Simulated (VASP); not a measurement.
# CdS and CdTe side by side

CdS and CdTe in one structure type (F4̄3m), both from an r²SCAN calculation by VASP. They differ in one element alone, S and Te, which stand in one column of the periodic table. Each panel has its zero at its own valence-band top.

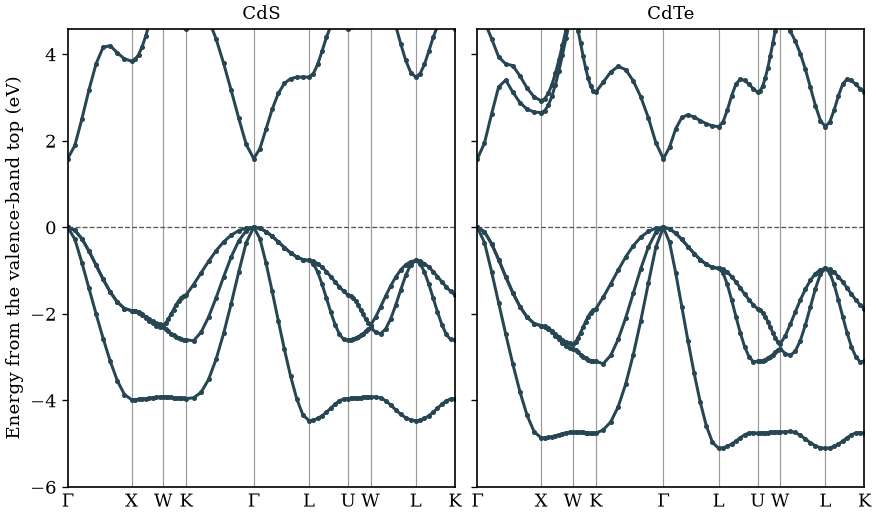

| compound | a (Å) | gap on the path (eV) | kind | valence top | conduction bottom |
| --- | --- | --- | --- | --- | --- |
| CdS | 5.83 | 1.59 | direct | Γ | Γ |
| CdTe | 6.28 | 1.58 | direct | Γ | Γ |

From CdS to CdTe the gap falls, from 1.59 to 1.58 eV. Both gaps are direct on this path. Spin–orbit coupling is left out, which matters most for the heaviest of them.

Wall times of the underlying runs (VASP, SCF and bands, r2SCAN, 2 atoms, k-mesh 6×6×6, cutoff 350 eV), on shared hosts:

| formula | hardware | wall time |
| --- | --- | --- |
| CdS | 4 MPI ranks of AMD EPYC 9R45 (Zen 5) | 26 s |
| CdTe | 4 MPI ranks of Intel Xeon 6975P-C (Granite Rapids) | 30 s |
